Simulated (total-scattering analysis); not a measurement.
# Cooling Fe₄₇Ni₃₆Cr₁₆: from the melt to an amorphous solid

Shown are three simulated samples of Fe₄₇Ni₃₆Cr₁₆ that differ in temperature. The method: classical molecular dynamics, 2NN MEAM potential (Wang, Kwon, Kim and Lee, npj Comput. Mater. 9, 60 (2023)). Each curve is an average over some 8 ps. The melt was made from a random start and cooled at 100 K/ps.

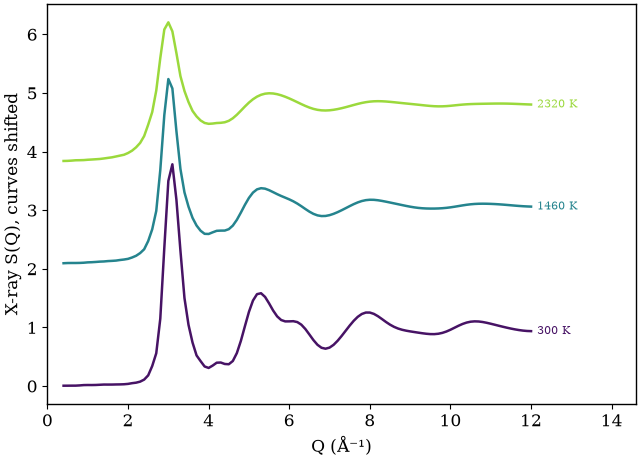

| temperature (K) | density (g/cm³) | highest peak of S(Q) (Å⁻¹) | S there |
| --- | --- | --- | --- |
| 300 | 7.74 | 3.08 | 3.81 |
| 1460 | 7.30 | 3.03 | 3.20 |
| 2320 | 6.84 | 2.99 | 2.40 |

On cooling from 2320 to 300 K the highest peak of S(Q) grows from 2.40 to 3.81: the colder the sample, the sharper its local order. The hottest sample is 11.6 % less dense than the coldest. At 300 K the atoms hardly diffuse any more, yet the curve still looks like a liquid's: broad waves and no sharp lines. That is what marks an amorphous solid. So fast a quench leaves no time for crystals; at ordinary rates they may well form.

Run time: 4.3 min on 1 thread of Arm Neoverse V1, shared host (LAMMPS, dynamics of 37787 steps in all, Cr65Fe189Ni146, 400 atoms).
